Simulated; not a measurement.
# BN (P6_3/mmc): check of PAW against all-electron LAPW

How well does PAW follow the all-electron answer for BN (P6_3/mmc)? Aim: a check of PAW against all-electron LAPW, for BN (P6_3/mmc), run from a script.

The COD entry's cell or inner coordinates are ideal or old and differ from later refinements, so a difference from it is no clean test against experiment.

All numbers are computed with an electronic-structure code, driven from Python. The levels of theory stand in the script.

**1. Starting point**

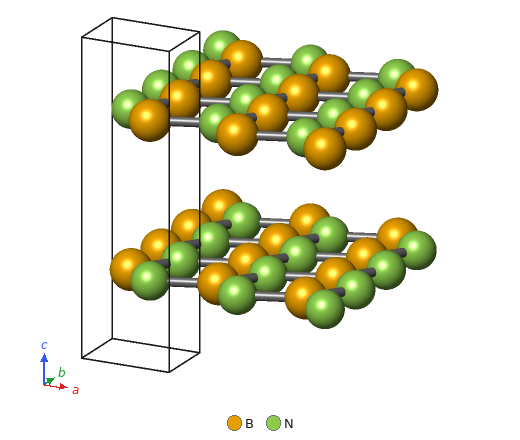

The structure that the script starts from, seen slightly off an axis (boron amber, nitrogen green). 3×4×1 cells are drawn. Atoms on cell faces are repeated.

No structure file is read: the coordinates are typed or built in the script.

**2. The code**

The input, run_paw_lapw.py:

```python
import logging
import sys

import dft as az
import numpy as np

logging.basicConfig(stream=sys.stdout, format="%(levelname)s:%(name)s:%(message)s")
log = logging.getLogger("bn")
log.setLevel(logging.INFO)


def count_gap(report):
    # lowest empty less highest filled band, counting bands; zero where they overlap
    return max(report.get("gap_by_band_count_ev") or 0.0, 0.0)


def main() -> None:
    bn = (
        az.Lattice.from_parameters(2.49824, 2.49824, 6.6357, alpha=90.0, beta=90.0, gamma=120.0)
        .atom("B", (1 / 3, 2 / 3, 0.25))
        .atom("B", (2 / 3, 1 / 3, 0.75))
        .atom("N", (1 / 3, 2 / 3, 0.75))
        .atom("N", (2 / 3, 1 / 3, 0.25))
    )

    setup = (
        bn.calculation()
        .functional("lda")
        .kpoints(mesh=(12, 12, 4), center="gamma")
        .occupations(az.OccupationsMethod.FIXED)
        .stress()
        .forces()
        .band_table()
    )
    variants = {
        "PAW": setup.pseudopotentials("paw"),
        "LAPW": setup.pseudopotentials("all_electron", lapw=True),
    }
    rows = []
    for label, variant in variants.items():
        summary = variant.run(threads=1).report
        levels = np.array(summary["eigenvalues_ev"][0]) - summary["fermi_energy_ev"]
        print(label, "levels at the first k-point near E_F:", np.round(levels[np.abs(levels) < 5], 3))
        rows.append((label, summary["n_electrons"], np.trace(summary["stress_gpa"]) / 3, float(np.abs(summary["forces_ev_ang"]).max()), count_gap(summary)))
    log.info("     treatment  electrons in bands           P GPa  max force component eV/A  gap by band count eV")
    for row in rows:
        log.info(f"{str(row[0]):>14s}  {row[1]:18.1f}  {row[2]:14.3f}  {row[3]:24.4f}  {row[4]:20.3f}")


if __name__ == "__main__":
    main()
```

**3. The input behind the calls**

The engine receives this input (first run):

```yaml
crystal:
  lattice:
    a: 2.49824
    b: 2.49824
    c: 6.6357
    alpha: 90.0
    beta: 90.0
    gamma: 120.0
  atoms:
    - { symbol: B, position: [0.3333333333333333, 0.6666666666666666, 0.25] }
    - { symbol: B, position: [0.6666666666666666, 0.3333333333333333, 0.75] }
    - { symbol: "N", position: [0.3333333333333333, 0.6666666666666666, 0.75] }
    - { symbol: "N", position: [0.6666666666666666, 0.3333333333333333, 0.25] }
kpoints:
  mp_grid:
    grid: [12, 12, 4]
    shift: [0.0, 0.0, 0.0]
hamiltonian:
  xc: lda
  pseudopotentials:
    kind: paw
scf:
  occupations:
    method: fixed
output:
  forces: true
  stress: true
  eigenvalues: true
```

**4. Running it**

Started as:

```console
> python run_paw_lapw.py
```

Log:

```text
DeckWarning: basis.ecutwfc = 420 eV, auto-derived from the records' recommended cutoffs: set by B (normal level)
PAW levels at the first k-point near E_F: [-4.145 -1.327 -1.327 -1.289 -1.289  4.951]
LAPW levels at the first k-point near E_F: [-4.146 -1.331 -1.331 -1.294 -1.294  4.953]
INFO:bn:     treatment  electrons in bands           P GPa  max force component eV/A  gap by band count eV
INFO:bn:           PAW                16.0          -2.940                    0.0000                 4.102
INFO:bn:          LAPW                24.0          -2.811                    0.0000                 4.095
```

(Warnings from the package without file and line.)

Wall time 30 s (1 thread of Arm Neoverse V1, shared host); peak memory 0.65 GiB.

**5. What changed from run to run**

The engine's inputs for the other runs:

Run 2, against run 1:

```diff
@@ -21 +21,2 @@
-    kind: paw
+    kind: all_electron
+    lapw: {}
```

**6. Run by run**

One row for each of the 2 runs:

| run | potentials | energy (eV/atom) | pressure (GPa) | gap on the mesh (eV) | SCF cycles | CPU time (s) |
| --- | --- | --- | --- | --- | --- | --- |
| 1 | paw | -263.1721 | -2.94 | 4.10 | 6 | 1.5 |
| 2 | all_electron | -1076.4147 | -2.81 | 4.09 | 7 | 28 |

Totals hang on method, basis and potentials, so only like runs compare.

**7. What came out**

| quantity | value |
| --- | --- |
| runs compared | 2 |
| difference in pressure | 0.13 GPa |
| difference in gap | 0.007 eV |

In words: PAW gives -2.940 GPa and LAPW -2.811 GPa, 0.13 GPa apart. They took 1.5 and 27.8 s of processor time. Of the deposited cell: the entry's cell lengths or inner coordinates differ somewhat from later room-temperature determinations. Levels are Kohn-Sham eigenvalues on this mesh. Pressure is positive in compression; the treatments may keep other shells as core, so totals and counts of electrons can differ.
